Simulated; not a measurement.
## Single-point calculation of YbCuBi (part 1 of 2)

YbCuBi (P6₃mc, 18 atoms in the cell), computed with DFT PBEsol, scalar-relativistic, plane waves, PAW, no spin polarisation.

The structure derives from a Materials Project entry. It belongs to a series of runs on one base structure; here: the perfect crystal in a cell of 18 atoms. Figures and captions count atoms from 1; the log counts them from 0 in places.

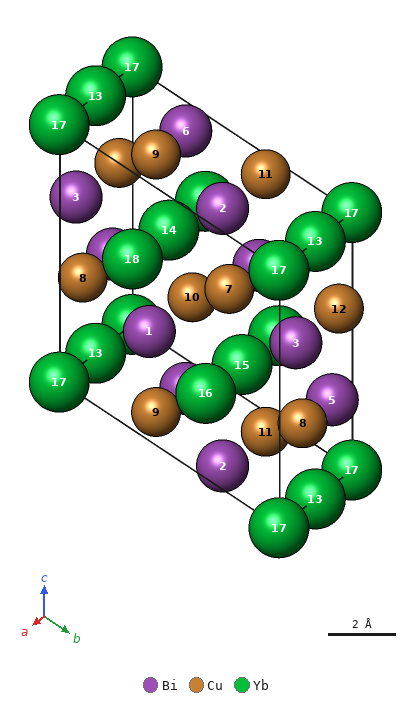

The structure (spheres-only view of the cell of the calculation, seen slightly off an axis; atoms are numbered from 1 in the order of the input). An atom can appear more than once, as a periodic image.

Input
```yaml
crystal:
  lattice:
    - [0.0, 0.0, -7.3204269755]
    - [-6.8833795165, -3.9741210168, 0.0]
    - [0.0, 7.9482420335, 0.0]
  atoms:
    - { symbol: Bi, position: [0.7784456772, 0.3333333333, 0.3333333333] }
    - { symbol: Bi, position: [0.7784456772, 0.6666666667, 1.0] }
    - { symbol: Bi, position: [0.7784456772, 1.0, 0.6666666667] }
    - { symbol: Bi, position: [0.2784456772, 0.6666666667, 0.6666666667] }
    - { symbol: Bi, position: [0.2784456772, 1.0, 0.3333333333] }
    - { symbol: Bi, position: [0.2784456772, 0.3333333333, 1.0] }
    - { symbol: Cu, position: [0.6863260405, 0.6666666667, 0.6666666667] }
    - { symbol: Cu, position: [0.6863260405, 1.0, 0.3333333333] }
    - { symbol: Cu, position: [0.6863260405, 0.3333333333, 1.0] }
    - { symbol: Cu, position: [0.1863260405, 0.3333333333, 0.3333333333] }
    - { symbol: Cu, position: [0.1863260405, 0.6666666667, 1.0] }
    - { symbol: Cu, position: [0.1863260405, 1.0, 0.6666666667] }
    - { symbol: Yb, position: [0.5100282823, 0.0, 0.0] }
    - { symbol: Yb, position: [0.5100282823, 0.3333333333, 0.6666666667] }
    - { symbol: Yb, position: [0.5100282823, 0.6666666667, 0.3333333333] }
    - { symbol: Yb, position: [0.0100282823, 0.6666666667, 0.3333333333] }
    - { symbol: Yb, position: [0.0100282823, 1.0, 1.0] }
    - { symbol: Yb, position: [0.0100282823, 0.3333333333, 0.6666666667] }
basis:
  ecutwfc: 420
  xc_grid: 2
kpoints:
  mp_grid: { grid: [3, 3, 3], shift: [0.0, 0.0, 0.0] }
hamiltonian:
  xc: pbesol
scf:
  occupations: { method: gaussian, width: 0.05 }
output:
  forces: true
  stress: true
  eigenvalues: true
  write_density: true
  write_potential: true
  elf: true
  volumetric_format: npy
```

Launch command:
```bash
dft run input.yaml --threads 8 --pin off --max-ram 14336MiB --backend cpu --events-out ev --progress --plain --runs-dir out
```

The program's output
```
Engine: dft, x86_64-unknown-linux-gnu
Pseudopotentials: kind: paw
Pseudopotential: Bi, paw, valence charge 15, recommended cutoff 420 eV (normal), Bi.paw
Pseudopotential: Cu, paw, valence charge 19, recommended cutoff 420 eV (normal), Cu.paw
Pseudopotential: Yb, paw, valence charge 24, recommended cutoff 420 eV (normal), Yb.paw
Functional definition: PBEsol
  exchange = pbesol_x
  correlation = pbesol_c
Crystal: 18 atoms, lattice volume = 400.506 Å³
Basis set: ecut = 420 eV, 7783 PW (Γ), exchange–correlation on 100×108×108 points (8 copies of the dense FFT grid, shifted against one another)
Bands: 209, of which v1, the nominal top of the filled ones, is band 174 counted from 1 (173 counted from 0)
Symmetry: 36 space group operations
Space group: P63mc (ITA 186), of the structure as read, at distance tolerance 7.4e-5 Å
k-points: 6 of 27 (time reversal used)
Non-local potential: Bi, projectors of the file, l = 0: 2, l = 1: 2, l = 2: 2, l = 3: 2
Non-local potential: Cu, projectors of the file, l = 0: 3, l = 1: 2, l = 2: 3, l = 3: 1
Non-local potential: Yb, projectors of the file, l = 0: 3, l = 1: 2, l = 2: 2, l = 3: 3
PAW form: soft (Blöchl's): semilocal exchange-correlation on the pseudo side does not see the compensation charge
PAW frozen core: Bi, regenerated for the run's functional, and the local potential with it (the file was generated under x = pbe(κ = 0.804, μ = 0.2195149727645171), c = pbe(β = 0.06672455060314922))
PAW frozen core: Cu, regenerated for the run's functional, and the local potential with it (the file was generated under x = pbe(κ = 0.804, μ = 0.2195149727645171), c = pbe(β = 0.06672455060314922))
PAW frozen core: Yb, regenerated for the run's functional, and the local potential with it (the file was generated under x = pbe(κ = 0.804, μ = 0.2195149727645171), c = pbe(β = 0.06672455060314922))
PAW one-centre angular grid: Bi, 590 points (default); XC on 64 Gauss nodes
PAW one-centre angular grid: Cu, 590 points (default); XC on 64 Gauss nodes
PAW one-centre angular grid: Yb, 590 points (default); XC on 64 Gauss nodes
Initial density: superposition of atomic densities (neutral atoms: chi_scale 0, normalization atom), corrected by the library's trained network
Initial wavefunctions: pseudopotential atomic-orbital guess
Functional: x = pbesol(κ = 0.804, μ = 0.12345679012345678), c = pbesol(β = 0.046)
SCF iter   1: F=—  HF=-195052.425596 eV  |F-HF|=—  |Δ(HF+E_count)|=         —  Δρ=1.66e-2  dr2=1.02e0  ethr=1.77e-3  ⟨swp⟩=6.0  Hψ=5445  notcnv=0  defer=17
preconditioner: auto → Resta (q_TF=auto, 2.665 Å⁻¹)  ε∞=7.3  [insulator: Δε(μ)=0.180 eV  Ē_g=12.559 eV  σ=0.050 eV  W_gap=0.55  n_scr=132 (ndim 8)  ℏωp=31.5 eV  f_vac=0.000  D(μ)=8.06/eV (n_scr^D=46)  ε∞_Penn≈7.3]
SCF iter   2: F=—  HF=-195052.317238 eV  |F-HF|=—  |Δ(HF+E_count)|=   1.08e-1  Δρ=4.40e-3  dr2=1.01e-1  ethr=2.92e-4  ⟨swp⟩=3.0  Hψ=2102  notcnv=0  defer=171
SCF iter   3: F=—  HF=-195052.300183 eV  |F-HF|=—  |Δ(HF+E_count)|=   1.71e-2  Δρ=2.42e-3  dr2=3.28e-2  ethr=2.90e-5  ⟨swp⟩=2.0  Hψ=2100  notcnv=0  defer=171
SCF iter   4: F=—  HF=-195052.294097 eV  |F-HF|=—  |Δ(HF+E_count)|=   6.09e-3  Δρ=5.88e-4  dr2=1.30e-3  ethr=9.42e-6  ⟨swp⟩=2.0  Hψ=1699  notcnv=0  defer=171
SCF iter   5: F=—  HF=-195052.294391 eV  |F-HF|=—  |Δ(HF+E_count)|=   2.94e-4  Δρ=2.42e-4  dr2=3.19e-4  ethr=3.72e-7  ⟨swp⟩=2.0  Hψ=2126  notcnv=0  defer=171
SCF iter   6: F=—  HF=-195052.294358 eV  |F-HF|=—  |Δ(HF+E_count)|=   3.26e-5  Δρ=6.93e-5  dr2=2.91e-5  ethr=9.17e-8  ⟨swp⟩=2.2  Hψ=2003  notcnv=0  defer=171
SCF iter   7: F=—  HF=-195052.294438 eV  |F-HF|=—  |Δ(HF+E_count)|=   7.99e-5  Δρ=2.56e-5  dr2=4.64e-6  ethr=8.35e-9  ⟨swp⟩=2.0  Hψ=2159  notcnv=0  defer=171
SCF iter   8: F=—  HF=-195052.294436 eV  |F-HF|=—  |Δ(HF+E_count)|=   2.21e-6  Δρ=7.22e-6  dr2=2.85e-7  ethr=1.33e-9  ⟨swp⟩=2.0  Hψ=1815  notcnv=0  defer=171
SCF iter   9: F=-195052.294436 eV  HF=-195052.294436 eV  |F-HF|=2.39e-8  |Δ(HF+E_count)|=   3.67e-9  Δρ=3.26e-6  dr2=5.01e-8  ethr=2.87e-11  ⟨swp⟩=19.0  Hψ=13894  notcnv=0
SCF 1 converged in 9 iterations: F = -195052.294436 eV  dr2 = 5.01e-8
  greatest PAW one-centre occupation: 1.000 electrons in one spin orbital (limit 2), on the Cu atom at site 11 (counted from 0), in its partial waves of l = 0
```

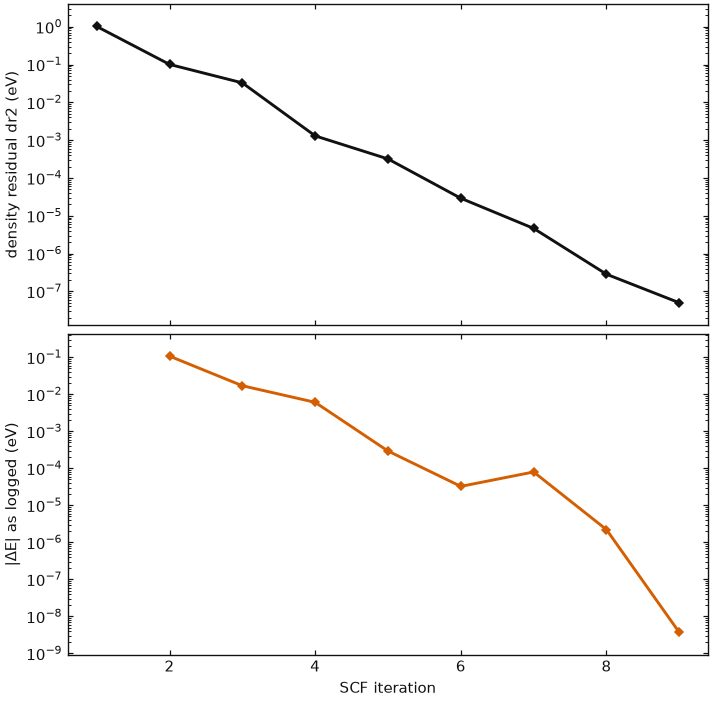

Convergence of the self-consistent field: density residual dr2 and size of the energy change against the SCF iteration. The residual falls at every step.

```
SCF converged after 9 iterations
Free energy (F): -195052.294436 eV
Harris-Foulkes:  -195052.294436 eV  (|F-HF|=2.39e-8)
Internal energy: -195052.287631 eV  (E = F + TS)
E sigma→0 (E₀):  -195052.291033 eV
Entropy (-TS):   -0.006804 eV (-0.378 meV/atom)
Fermi energy:    14.557330 eV
--- Per-component energies (eV) ---
  E_band       = -2139.683763
  E_kinetic    = 5788.412982
  E_local      = -71806.158081  (includes V_loc(G=0)·N_el)
  E_nonlocal   = 9053.956367
  E_hartree    = 30693.009050
  E_xc         = -2413.733811
  E_vxc        = -2783.257696  (∫ρ·V_xc dr)
  E_paw        = -116263.371672  (= ΣΔE_a)
  E_vpaw       = -3778.705111  (= ΣTr[D̂ρ^β])
  E_aug_tail   = -0.001313  (compensation charges beyond the density's cutoff)
  E_ewald      = -50112.952044
  E_core_change = 8.550891  (= ΣΔE_core)
  E_smearing   = -0.006804  (= −TS)
  E_closure    = -0.000000  (closes the sum)
  Σ components = -195052.294436   (vs F -195052.294436, Δ=0.00e0)
--- Forces (eV/Å), atoms counted from 1 ---
  atom   1  Bi    -0.00000000     0.00000000    -0.00727230
  atom   2  Bi    -0.00000000    -0.00000000    -0.00727230
  atom   3  Bi    -0.00000000     0.00000000    -0.00727230
  atom   4  Bi     0.00000000     0.00000000    -0.00727230
  atom   5  Bi    -0.00000000     0.00000000    -0.00727230
  atom   6  Bi    -0.00000000     0.00000000    -0.00727230
  atom   7  Cu     0.00000000     0.00000000     0.00189371
  atom   8  Cu    -0.00000000     0.00000000     0.00189371
  atom   9  Cu     0.00000000     0.00000000     0.00189371
  atom  10  Cu    -0.00000000    -0.00000000     0.00189371
  atom  11  Cu    -0.00000000    -0.00000000     0.00189371
  atom  12  Cu    -0.00000000    -0.00000000     0.00189371
  atom  13  Yb    -0.00000000     0.00000000     0.00538265
  atom  14  Yb     0.00000000    -0.00000000     0.00538265
  atom  15  Yb     0.00000000     0.00000000     0.00538265
  atom  16  Yb    -0.00000000     0.00000000     0.00538265
  atom  17  Yb    -0.00000000     0.00000000     0.00538265
  atom  18  Yb    -0.00000000     0.00000000     0.00538265
  max |Σ_I F_I| component: 2.44e-5 eV/Å
--- Stress (GPa, compression-positive) ---
        0.020850      -0.000000       0.000000
        0.000000       0.020850       0.000000
       -0.000000       0.000000       0.027399
  P = ⅓ Tr σ = 0.0230 GPa (0.230 kbar)
--- Band table (eV; the first three rows and the last of 6) ---
  k-point 0: bands = ["-98.1641", "-98.1641", "-98.1641", "-98.1641", "-98.1641", "-98.1641", "-55.7343", "-55.7343", "-55.7343", "-55.7343", "-55.7343", "-55.7343", "-55.7343", "-55.7343", "-55.7343", "-55.7343", "-55.7343", "-55.7343", "-55.6265", "-55.6265", "-55.6265", "-55.6265", "-55.6265", "-55.6265", "-36.9096", "-36.9090", "-36.9090", "-36.9025", "-36.9020", "-36.9020", "-9.4963", "-9.4961", "-9.4961", "-9.3626", "-9.3626", "-9.3626", "-9.3626", "-9.3582", "-9.3582", "-9.3505",
      "-9.3505", "-9.3505", "-9.3505", "-9.3308", "-9.3308", "-9.2730", "-9.2730", "-9.2467", "-8.2066", "-8.2066", "-8.2051", "-8.2051", "-8.2035", "-8.2035", "-8.2024", "-8.2024", "-8.2024", "-8.2024", "-8.1985", "-8.1985", "-8.1767", "-8.1691", "-8.1691", "-8.1691", "-8.1691", "-8.1657", "-8.1653", "-8.1653", "-8.1636", "-8.1636", "-8.1544", "-8.1544", "-8.1544", "-8.1544", "-8.1503", "-8.1503", "-8.1481", "-8.1481", "2.1759", "3.2884",
      "3.3374", "3.3374", "3.3374", "3.3374", "8.9122", "9.5251", "9.5251", "9.5251", "9.5251", "9.5388", "9.5388", "10.4258", "10.4258", "10.6911", "10.6911", "10.7025", "10.7025", "10.7912", "10.7912", "10.7912", "10.7912", "10.9557", "11.1371", "11.1371", "11.1902", "11.1902", "11.2012", "11.2012", "11.3073", "11.3073", "11.3073", "11.3073", "11.3410", "11.3410", "11.3590", "11.3590", "11.4016", "11.4016", "11.4016", "11.4016",
      "11.5179", "12.3305", "12.3305", "12.3654", "12.3654", "12.3654", "12.3654", "12.8925", "12.8925", "13.8686", "13.8686", "13.9592", "13.9916", "14.1329", "14.1813", "14.1813", "14.1813", "14.1813", "14.1900", "14.1924", "14.1924", "14.1930", "14.1930", "14.2300", "14.2300", "14.2300", "14.2300", "14.2411", "14.2411", "14.2411", "14.2411", "14.2460", "14.2460", "14.2548", "14.2548", "14.2552", "14.2552", "14.2712", "14.2712", "14.2745",
      "14.2745", "14.2761", "14.2761", "14.2871", "14.2871", "14.2871", "14.2871", "14.2888", "14.2920", "14.2952", "14.2952", "14.3809", "14.8833", "15.0425", "15.2245", "15.2245", "15.4563", "15.6003", "15.6003", "16.1237", "16.1237", "16.4280", "16.4280", "16.4927", "16.4927", "16.6646", "16.6646", "16.6646", "16.6646", "17.3182", "17.3182", "17.3182", "17.3182", "18.2074", "18.2074", "18.2074", "18.2074", "18.4951", "18.4951", "19.1118",
      "19.1399", "19.1399", "19.4980", "19.4980", "19.4980", "19.4980", "20.3014", "21.0037", "21.2315"]
```

Time and hardware: the PBEsol single point behind this (18 atoms in its input) needed 9.6 s of wall time on 8 threads of Intel Xeon Platinum 8488C (Sapphire Rapids), with a peak memory of 2.5 GiB. The host was shared, and the program was a development build.
